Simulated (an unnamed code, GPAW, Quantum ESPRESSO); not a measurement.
# PdCoO2: valence-band photoemission

Aim: the valence spectrum of PdCoO2 from He I to hard X-rays, and which orbitals make each feature. Spin–orbit coupling is left out of the bands throughout.

Main program and level: unnamed code, Quantum ESPRESSO 7.5 and GPAW 26.7.0; DFT, LDA, plane-wave PAW, default files, scalar-relativistic, in the first sound run; inputs show where later runs differ.

## Step 1: The starting structure

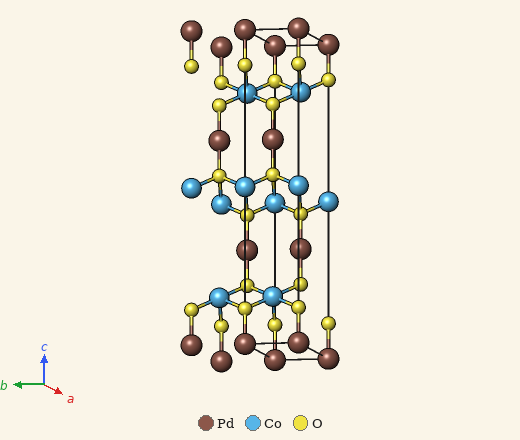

Start, viewed from a free direction; palladium brown, cobalt blue, oxygen yellow. 1×2×1 cells are drawn. This picture shows the conventional cell, with its axes. Some periodic images of atoms are drawn too.

Structure file:

```cif
data_structure
_symmetry_space_group_name_H-M 'R-3m:H'
_symmetry_Int_Tables_number 166
_cell_length_a 2.8450
_cell_length_b 2.8450
_cell_length_c 17.8800
_cell_angle_alpha 90.000
_cell_angle_beta 90.000
_cell_angle_gamma 120.000
_cell_volume 125.33
loop_
_atom_site_label
_atom_site_type_symbol
_atom_site_symmetry_multiplicity
_atom_site_Wyckoff_symbol
_atom_site_fract_x
_atom_site_fract_y
_atom_site_fract_z
_atom_site_occupancy
Pd1 Pd 3 a 0.00000 0.00000 0.00000 1
Co1 Co 3 b 0.66667 0.33333 0.83333 1
O1 O 6 c 0.00000 0.00000 0.88785 1
```

## Step 2: Self-consistent run, DOS and bands

The base run gives the projected DOS, from which the spectra are built. The DOS is taken on a denser mesh than the density.

Contents of input.yaml:

```yaml
crystal:
  lattice:
    - [1.4224995077, 0.8212804737, 5.96]
    - [-1.4224995077, 0.8212804737, 5.96]
    - [0.0, -1.6425609474, 5.96]
  atoms:
    - { symbol: Pd, position: [0.0, 0.0, 0.0] }
    - { symbol: Co, position: [0.5, 0.5, 0.5], spin: 2.0 }
    - { symbol: O, position: [0.88785, 0.88785, 0.88785] }
    - { symbol: O, position: [0.11215, 0.11215, 0.11215] }
magnetization:
  spin_polarized: true
kpoints:
  mp_grid: { grid: [10, 10, 10] }
  band_path:
    path:
      - [[0.0, 0.0, 0.0], [0.5, 0.5, 0.5], [0.820674, 0.179326, 0.5]]
      - [[0.5, -0.179326, 0.179326], [0.5, 0.0, 0.0], [0.0, 0.0, 0.0], [0.339663, -0.339663, 0.0]]
      - [[0.660337, 0.0, 0.339663], [0.5, 0.0, 0.5], [0.0, 0.0, 0.0]]
    npoints: 12
scf:
  occupations: { method: fermi_dirac, width: 0.02 }
  n_extra_bands: 12
hamiltonian:
  xc: lda
  pseudopotentials: { kind: paw }
output:
  forces: true
  stress: true
  dos:
    projected: true
    de: 0.05
    e_range: [-30, 12]
    nscf_kmesh: { grid: [18, 18, 18] }
  fatbands: true
```

The run is started by

```
dft run input.yaml --threads 4 --pin off --max-ram 8192MiB --backend cpu --events-out ev --progress --plain --runs-dir out
```

Numbers of over 12 decimals in the logs are rounded to 6 here.

The program printed:

```text
basis.fft_grid_basis auto: the FFT boxes are laid along the combinations [[1, 0, -1], [0, 1, -1], [0, 0, 1]] of the cell's own vectors, 2.845, 2.845 and 6.182 Å long. The dense box has 20×20×45 points. Along the cell's own vectors, as sized, it would have 45×45×45, 5.06 times as many. Of the 12 symmetry operations that the crystal satisfies within crystal.symmetry.tolerance (time reversal apart; of a slab, those that [...]
scf.n_extra_bands = 12 over 24 filled bands (N_el = 47.0): the run solves 36 bands
Engine: dft, x86_64-unknown-linux-gnu
Pseudopotentials: kind: paw
Pseudopotential: Pd, paw, valence charge 18, recommended cutoff 420 eV (normal), Pd.paw
Pseudopotential: Co, paw, valence charge 17, recommended cutoff 420 eV (normal), Co.paw
Pseudopotential: O, paw, valence charge 6, recommended cutoff 420 eV (normal), O.paw
Functional definition: SPW92
  exchange = slater_x
  correlation = pw_c
Crystal: 4 atoms, lattice volume = 41.777 Å³
Basis set: ecut = 420 eV, 829 PW (Γ), FFT grids on a1−a3, a2−a3, a3
Bands: 36, of which v1, the nominal top of the filled ones, is band 24 counted from 1 (23 counted from 0)
Symmetry: 12 space group operations
Space group: R-3m (ITA 166), of the structure as read, at distance tolerance 3.5e-5 Å
Magnetic group: BNS 166.97 (UNI 1327), of the structure as read, at distance tolerance 3.5e-5 Å
k-points: 116 of 1000
Non-local potential: Pd, projectors of the file, l = 0: 2, l = 1: 2, l = 2: 2, l = 3: 1
Non-local potential: Co, projectors of the file, l = 0: 3, l = 1: 2, l = 2: 3, l = 3: 1
Non-local potential: O, projectors of the file, l = 0: 2, l = 1: 2, l = 2: 1
PAW form: soft (Blöchl's): semilocal exchange-correlation on the pseudo side does not see the compensation charge
PAW frozen core: Pd, regenerated for the run's functional, and the local potential with it (the file was generated under x = pbe(κ = 0.804, μ = 0.219515), c = pbe(β = 0.066725))
PAW frozen core: Co, regenerated for the run's functional, and the local potential with it (the file was generated under x = pbe(κ = 0.804, μ = 0.219515), c = pbe(β = 0.066725))
PAW frozen core: O, regenerated for the run's functional, and the local potential with it (the file was generated under x = pbe(κ = 0.804, μ = 0.219515), c = pbe(β = 0.066725))
PAW one-centre angular grid: Pd, 590 points (default); XC on 64 Gauss nodes
PAW one-centre angular grid: Co, 590 points (default); XC on 64 Gauss nodes
PAW one-centre angular grid: O, 110 points (default); XC on 64 Gauss nodes
Initial density: superposition of atomic densities (chi_scale 0.1, normalization cell, long waves kept (reshape's long-wave potential 0.32 eV rms))
Starting moments: Σ|m| = 2 μB on 1 of 4 sites
Initial wavefunctions: pseudopotential atomic-orbital guess
Functional: x = slater, c = lda
SCF iter   1: F=—  HF=-13015.322054 eV  |F-HF|=—  |Δ(HF+E_count)|=         —  Δρ=1.87e-1 (↑8.53e-2 ↓1.87e-1)  dr2=1.75e1  dr2_m=4.67e0  M=0.320 μB ∫|m|=0.458 μB  β_m=0.30  ethr=3.10e-3  ⟨swp⟩=5.2  Hψ=33534  notcnv=0  defer=11
Mixer restart at iter 1: flushing history
preconditioner: auto → Kerker (q_TF=auto, 2.782 Å⁻¹)  [metal: Δε(μ)=0.012 eV  Ē_g=16.050 eV  σ=0.020 eV  W_gap=0.15  n_scr=16 (ndim 8)  ℏωp=32.0 eV  f_vac=0.000  D(μ)=1.28/eV (n_scr^D=4)]
spin=Collinear: Kerker preconditioning applied to the charge; magnetization (m = ρ↑ − ρ↓) channel mixes plain (no charge-response kernel on spin).
SCF iter   2: F=—  HF=-13016.570959 eV  |F-HF|=—  |Δ(HF+E_count)|=    1.25e0  Δρ=1.17e-1 (↑1.06e-1 ↓1.17e-1)  dr2=2.18e0  dr2_m=4.07e0  M=0.041 μB ∫|m|=0.131 μB  β_m=0.53  ethr=3.10e-3  ⟨swp⟩=2.2  Hψ=17306  notcnv=0  defer=1339
SCF iter   3: F=—  HF=-13016.463968 eV  |F-HF|=—  |Δ(HF+E_count)|=   1.07e-1  Δρ=6.22e-2 (↑1.88e-2 ↓6.22e-2)  dr2=2.92e0  dr2_m=3.83e-1  M=0.054 μB ∫|m|=0.095 μB  β_m=0.59  ethr=3.10e-3  ⟨swp⟩=2.0  Hψ=13878  notcnv=0  defer=1504
SCF iter   4: F=—  HF=-13016.411671 eV  |F-HF|=—  |Δ(HF+E_count)|=   5.23e-2  Δρ=1.76e-2 (↑9.19e-3 ↓1.76e-2)  dr2=1.46e-1  dr2_m=2.51e-2  M=0.006 μB ∫|m|=0.016 μB  β_m=0.63  ethr=3.10e-3  ⟨swp⟩=2.1  Hψ=10849  notcnv=0  defer=1505
SCF iter   5: F=—  HF=-13016.428054 eV  |F-HF|=—  |Δ(HF+E_count)|=   1.64e-2  Δρ=4.02e-3 (↑3.46e-3 ↓4.02e-3)  dr2=3.53e-2  dr2_m=8.03e-4  M=0.007 μB ∫|m|=0.011 μB  β_m=0.75  ethr=3.11e-4  ⟨swp⟩=2.2  Hψ=12929  notcnv=0  defer=1530
SCF iter   6: F=—  HF=-13016.428317 eV  |F-HF|=—  |Δ(HF+E_count)|=   2.63e-4  Δρ=5.01e-3 (↑5.01e-3 ↓2.40e-3)  dr2=1.44e-2  dr2_m=9.30e-4  M=0.006 μB ∫|m|=0.007 μB  β_m=0.76  ethr=7.52e-5  ⟨swp⟩=2.1  Hψ=15174  notcnv=0  defer=1530
SCF iter   7: F=—  HF=-13016.427190 eV  |F-HF|=—  |Δ(HF+E_count)|=   1.13e-3  Δρ=1.59e-3 (↑1.59e-3 ↓7.96e-4)  dr2=2.26e-3  dr2_m=1.06e-4  M=0.004 μB ∫|m|=0.004 μB  β_m=0.80  ethr=3.05e-5  ⟨swp⟩=2.1  Hψ=10980  notcnv=0  defer=1530
SCF iter   8: F=—  HF=-13016.427110 eV  |F-HF|=—  |Δ(HF+E_count)|=   8.03e-5  Δρ=6.95e-4 (↑5.69e-4 ↓6.95e-4)  dr2=6.15e-4  dr2_m=2.74e-6  M=0.003 μB ∫|m|=0.003 μB  β_m=0.90  ethr=4.80e-6  ⟨swp⟩=2.1  Hψ=11070  notcnv=0  defer=1533
SCF iter   9: F=—  HF=-13016.427063 eV  |F-HF|=—  |Δ(HF+E_count)|=   4.64e-5  Δρ=1.97e-4 (↑1.97e-4 ↓1.52e-4)  dr2=7.70e-5  dr2_m=4.00e-7  M=0.002 μB ∫|m|=0.002 μB  β_m=0.85  ethr=1.31e-6  ⟨swp⟩=1.0  Hψ=9361  notcnv=0  defer=1528
SCF iter  10: F=—  HF=-13016.427055 eV  |F-HF|=—  |Δ(HF+E_count)|=   8.09e-6  Δρ=9.10e-5 (↑7.44e-5 ↓9.10e-5)  dr2=7.97e-6  dr2_m=1.15e-6  M=0.001 μB ∫|m|=0.001 μB  β_m=0.92  ethr=1.64e-7  ⟨swp⟩=1.0  Hψ=8386  notcnv=0  defer=1525
SCF iter  11: F=—  HF=-13016.427054 eV  |F-HF|=—  |Δ(HF+E_count)|=   1.26e-6  Δρ=3.28e-5 (↑3.28e-5 ↓2.77e-5)  dr2=1.67e-6  dr2_m=4.61e-8  M=0.001 μB ∫|m|=0.001 μB  β_m=0.96  ethr=1.70e-8  ⟨swp⟩=1.5  Hψ=8550  notcnv=0  defer=1525
SCF iter  12: F=—  HF=-13016.427054 eV  |F-HF|=—  |Δ(HF+E_count)|=   2.48e-8  Δρ=1.31e-5 (↑1.26e-5 ↓1.31e-5)  dr2=2.25e-7  dr2_m=1.95e-8  M=0.001 μB ∫|m|=0.001 μB  β_m=0.98  ethr=3.54e-9  ⟨swp⟩=1.0  Hψ=8392  notcnv=0  defer=1525
SCF iter  13: F=—  HF=-13016.427054 eV  |F-HF|=—  |Δ(HF+E_count)|=   4.21e-9  Δρ=9.52e-6 (↑9.52e-6 ↓6.31e-6)  dr2=6.12e-8  dr2_m=4.97e-9  M=0.000 μB ∫|m|=0.000 μB  β_m=0.87  ethr=4.78e-10  ⟨swp⟩=2.6  Hψ=12586  notcnv=0  defer=1525
SCF iter  14: F=—  HF=-13016.427054 eV  |F-HF|=—  |Δ(HF+E_count)|=   8.87e-9  Δρ=2.79e-6 (↑2.17e-6 ↓2.79e-6)  dr2=7.13e-9  dr2_m=1.68e-9  M=0.000 μB ∫|m|=0.000 μB  β_m=0.93  ethr=1.30e-10  ⟨swp⟩=2.2  Hψ=10443  notcnv=0  defer=1525
SCF iter  15: F=—  HF=-13016.427054 eV  |F-HF|=—  |Δ(HF+E_count)|=   1.32e-9  Δρ=2.02e-6 (↑2.01e-6 ↓2.02e-6)  dr2=5.56e-9  dr2_m=3.56e-10  M=0.000 μB ∫|m|=0.000 μB  β_m=0.94  ethr=1.52e-11  ⟨swp⟩=1.0  Hψ=8352  notcnv=0  defer=1525
SCF iter  16: F=-13016.427054 eV  HF=-13016.427054 eV  |F-HF|=1.24e-9  |Δ(HF+E_count)|=  1.07e-10  Δρ=1.04e-6 (↑1.04e-6 ↓9.74e-7)  dr2=1.42e-9  dr2_m=2.04e-11  M=0.000 μB ∫|m|=0.000 μB  ethr=1.18e-11  ⟨swp⟩=7.4  Hψ=36038  notcnv=0
SCF 1 converged in 16 iterations: F = -13016.427054 eV  dr2 = 1.42e-9
  greatest PAW one-centre occupation: 1.001 electrons in one spin orbital (limit 2), on the Co atom at site 1 (counted from 0), in its partial waves of l = 1
WARN: the starting moments were not kept: the SCF closed with an absolute magnetisation of 1.7e-5 μB, where they sum to 2 μB in size (1 site). That is at most 0.1 of that sum. Measured as dr2_m measures the in/out step, that magnetisation stands 1.6e-10 eV from none, at or under the dr2_threshold of 1.0e-7 eV: it is no larger than a step whose dr2_m would equal this threshold. The system may hold no moment; this SCF  [...]
NSCF: frozen V_eff on 87 k-points
NSCF: frozen V_eff on 580 k-points
SCF converged after 16 iterations
Magnetization: 0.0000 μB (23.5000 up, 23.5000 down)
Absolute magnetization: 0.0000 μB (∫|ρ↑−ρ↓|, with the PAW one-centre terms)
Spin contamination: 0.0000 ħ² per cell (⟨S²⟩ above its minimum at these occupations)
Per-site moments (μB) at R_I (Å): [(1.1235063653903547e-5, 0.827162), (1.498776132033704e-6, 0.787881), (7.683329583586378e-7, 0.787881), (7.683329584211284e-7, 0.787881)]
Free energy (F): -13016.427054 eV
Harris-Foulkes:  -13016.427054 eV  (|F-HF|=1.24e-9)
Internal energy: -13016.423192 eV  (E = F + TS)
E sigma→0 (E₀):  -13016.425123 eV
Entropy (-TS):   -0.003862 eV (-0.966 meV/atom)
Fermi energy:    14.121727 eV
--- Per-component energies (eV) ---
  E_band       = -516.530716
  E_kinetic    = 1308.496539
  E_local      = -6060.322773  (includes V_loc(G=0)·N_el)
  E_nonlocal   = 782.463705
  E_hartree    = 2469.076982
  E_xc         = -467.351226
  E_vxc        = -598.565525  (∫ρ·V_xc dr)
  E_paw        = -5365.406092  (= ΣΔE_a)
  E_vpaw       = -886.759684  (= ΣTr[D̂ρ^β])
  E_aug_tail   = 0.004976  (compensation charges beyond the density's cutoff)
  E_ewald      = -5684.678129
  E_core_change = 1.292827  (= ΣΔE_core)
  E_smearing   = -0.003862  (= −TS)
  E_closure    = 0.000000  (closes the sum)
  Σ components = -13016.427054   (vs F -13016.427054, Δ=0.00e0)
--- Forces (eV/Å), atoms counted from 1 ---
  atom   1  Pd    -0.00000000     0.00000000    -0.00000000
  atom   2  Co    -0.00000000     0.00000000    -0.00000000
  atom   3  O      0.00000000    -0.00000000    -0.42176533
  atom   4  O      0.00000000     0.00000000     0.42176533
  max |Σ_I F_I| component: 1.11e-16 eV/Å
--- Stress (GPa, compression-positive) ---
      -13.921783       0.000000       0.000000
        0.000000     -13.921783      -0.000000
        0.000000      -0.000000     -17.884288
  P = ⅓ Tr σ = -15.2426 GPa (-152.426 kbar)
--- Band table (eV; the first three rows and the last of 232) ---
  k-point 0 ↑: bands = [... 20 lower, 12.5142, 12.7287, 12.7287, 13.2070, 16.1356, 16.1356, 16.9800, 20.3749, ... 8 higher]
  k-point 1 ↑: bands = [... 20 lower, 12.5105, 12.8480, 13.0011, 13.2520, 15.8951, 16.0472, 17.1426, 20.8716, ... 8 higher]
  k-point 2 ↑: bands = [... 20 lower, 12.4968, 12.9632, 13.3985, 13.4152, 15.4654, 15.8499, 17.4347, 22.0197, ... 8 higher]
  k-point 115 ↓: bands = [... 20 lower, 12.6457, 13.3924, 13.3924, 13.6982, 15.8273, 15.8273, 18.1401, 19.2562, ... 8 higher]
```

Elapsed: 11 s, on 4 threads of AMD EPYC 9B45 (Zen 5), shared host; peak memory 0.94 GiB.

This step gave:

* free energy: -13016.4271 eV
* energy at zero smearing: -13016.4251 eV
* smearing term TS: 0.003862 eV
* Fermi energy: 14.12 eV
* symmetry operations: 12
* pressure: -15.24 GPa
* zero of energy: Fermi level
* share of occupied states in no projected shell: 0.0149 of the occupied states in the window
* DOS at the Fermi level: 0.7345 states/eV/cell

The electronic bands at the labelled points (eV, zero at the Fermi level; # counts the bands kept):

```
     point  up #12  up #13  up #14  up #15  down #12  down #13  down #14  down #15
         Γ   -1.33   -1.33   -0.86    2.07     -1.33     -1.33     -0.86      2.07
         T   -0.67   -0.67   -0.36    1.76     -0.67     -0.67     -0.36      1.76
        H2   -0.98   -0.50    0.53    1.31     -0.98     -0.50      0.53      1.31
jump to H0   -0.98   -0.50    0.53    1.31     -0.98     -0.50      0.53      1.31
         L   -0.54   -0.27    0.84    1.32     -0.54     -0.27      0.84      1.32
         Γ   -1.33   -1.33   -0.86    2.07     -1.33     -1.33     -0.86      2.07
        S0   -0.98   -0.48    0.52    1.32     -0.98     -0.48      0.52      1.32
jump to S2   -0.98   -0.48    0.52    1.32     -0.98     -0.48      0.52      1.32
         F   -0.61   -0.27    0.19    1.96     -0.61     -0.27      0.19      1.96
         Γ   -1.33   -1.33   -0.86    2.07     -1.33     -1.33     -0.86      2.07
```

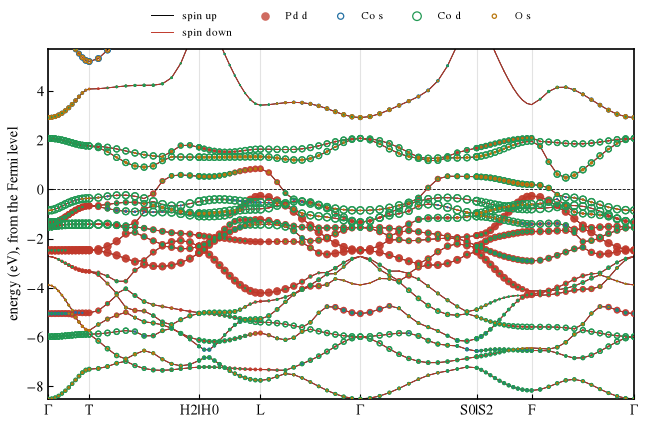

Electronic bands along the path; the two colours are the two spins; dots are coloured as in the legend, and their area grows with the weight.

The DOS has structure finer than the step of the table below, so its rows give means over 2.5 eV, whole bins alone (the curve runs from -22.1 to 11.9 eV). Peaks (eV: height): total -18.68: 8.65, -1.68: 6.84, -1.07: 6.89, -0.68: 10.0; O 2p -7.38: 2.50, -5.78: 2.61, -5.58: 3.72, -4.88: 2.37; Pd 4d -3.67: 1.54, -2.08: 4.23, -1.68: 5.29, 0.53: 1.33; Co 3d -1.38: 2.32, -1.07: 4.74, -0.68: 7.29, 1.32: 3.11; Co 4p* 4.22: 0.708, 8.93: 0.450, 10.32: 0.531, 11.03: 0.551.

* holds the states left over by the projection beside any projected weight of its own, shared among the starred shells. Table of DOS by E, zero at the Fermi level; means over each step; 7 of 9 lines; values in states/eV/cell:

```
E (eV)  total     O 2p    Pd 4d    Co 3d   Co 4p*  Pd 5p*    Co 4s
 -20.0   1.17  0.00941   0.0289   0.0347  0.00352  9.3e-4    0.102
 -17.5  0.429  0.00142  0.00330   0.0241   9.1e-4  7.2e-4  0.00121
 -15.0      0        0        0        0        0       0        0
 -12.5      0        0        0        0        0       0        0
 -10.0      0        0        0        0        0       0        0
  -7.5   1.75     1.24    0.175    0.240   0.0135  0.0108   0.0481
  -5.0   3.17     1.95    0.608    0.499   0.0290  0.0275   0.0304
  -2.5   3.28    0.418     2.27    0.504   0.0345  0.0353   0.0108
   0.0   3.39    0.453    0.734     2.04   0.0486  0.0482   0.0108
   2.5   1.42    0.484    0.111    0.625   0.0740  0.0741   0.0207
   5.0  0.597   0.0647   0.0511   0.0193    0.213   0.213   0.0241
   7.5  0.327   0.0117  0.00159  0.00118    0.121   0.121   0.0553
  10.0   1.14   0.0400  0.00388  0.00206    0.433   0.433    0.195
```

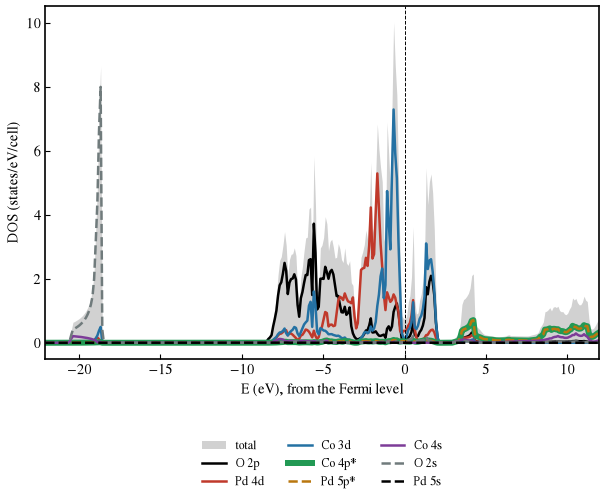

DOS against E.

Sums over each group's atoms; a table of it gives point samples, which can step over narrow peaks. The DOS of the group by E, zero at the Fermi level; values in states/eV:

```
E (eV)  O3: O 2p  Pd1: Pd 4d  Co2: Co 3d  Co2: Co 4s  O3: O 2s  Pd1: Pd 5s
   -20   0.00822      0.0138     0.00330       0.188     0.539      5.5e-4
   -15         0           0           0           0         0           0
   -10         0           0           0           0         0           0
    -5      2.04       0.660       0.397      0.0409    0.0360     0.00222
     0     0.108       0.383       0.173     0.00272    0.0248      3.2e-5
     5   0.00959     0.00910     0.00316     0.00303    5.0e-4      2.3e-5
    10    0.0332     0.00242     0.00185       0.161    0.0287      5.3e-4
```

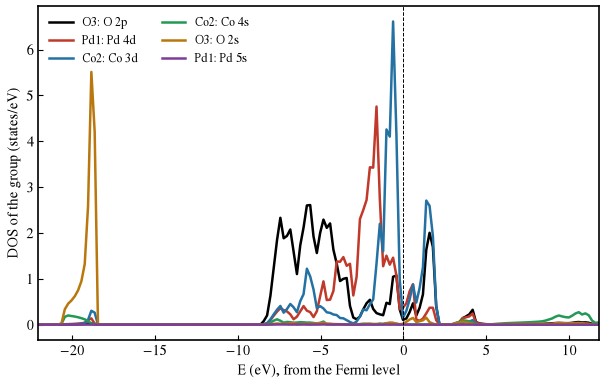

DOS of the group, plotted against E.

This run's widths, added to any smearing of the DOS itself: Gaussian 0.3 eV, Lorentzian 0.2 eV plus 0.08 an eV of depth. The intensity by binding energy, zero at the Fermi level; values in % of the maximum within 13 eV:

```
binding energy (eV)  21.2 eV  60 eV  250 eV  1486.7 eV  9251.7 eV
                0.0     19.0   18.9    17.2       16.3       13.4
                2.5     66.9   40.2    24.1       62.2       65.0
                5.0     65.1   37.4    19.3       22.0       21.8
                7.5     43.6   24.5    12.0       10.9       12.0
               10.0     2.61   1.60   0.916       1.03       1.35
               12.5        -  0.672   0.508      0.706       1.28
               15.0        -  0.660   0.727       1.17       2.63
               17.5        -   2.45    3.50       5.94       14.3
               20.0        -   4.08    5.96       10.6       27.7
```

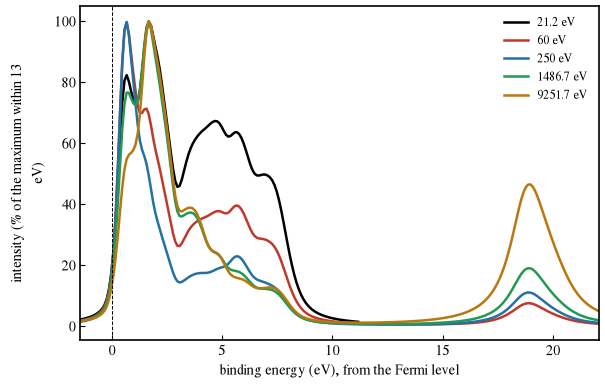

Intensity against binding energy.

Maxima picked by a test of local sharpness, so broad peaks and shoulders can be missing; peaks within 0.45 eV of a curve's cut are left out. Valence peaks, by row:

```
photon energy (eV)  binding energy (eV)  height (% of the maximum within 13 eV)  main shell  its share (%)
              21.2                 5.65                                   63.67        O 2p          79.11
              21.2                  4.7                                    67.3        O 2p          71.13
              21.2                  1.7                                     100       Pd 4d          82.74
              21.2                 0.65                                   82.46       Pd 4d          41.52
                60                 18.9                                   7.533        O 2s          80.44
                60                 5.65                                   39.61        O 2p           59.1
                60                  4.8                                   37.76        O 2p          59.24
                60                 1.55                                    71.5       Pd 4d          59.29
                60                 0.65                                     100       Co 3d          72.02
               250                 18.9                                   11.07        O 2s          87.51
               250                  5.7                                   22.95       Co 3d           59.4
               250                 0.65                                     100       Co 3d          87.15
              1487                 18.9                                   19.04        O 2s          91.85
              1487                 3.55                                   37.28       Pd 4d          92.08
              1487                 1.65                                     100       Pd 4d          88.22
              1487                  0.7                                      77       Pd 4d          49.25
              9252                18.95                                   46.56        O 2s          92.24
              9252                 3.55                                   38.89       Pd 4d          94.26
              9252                  1.7                                     100       Pd 4d             95
```

[end of part 1 of 9]

[Logs are printed without paths, hosts, clocks, repeated set-up lines and the standing remarks that a program may print on its own settings, such as how far it seeks lower states.]

[Hosts, paths, dates, database ids (printed as entryN), source tags and the programs' standing remarks are cut or masked in the printed files.]

[Maps of the electrostatic potential energy from the unnamed code leave out the sawtooth potential of an applied field or a dipole correction, so their vacuum need not be flat; work functions include it.]

[Peak lists hold at most the 14 tallest peaks of each spectrum; further lines can be left out.]
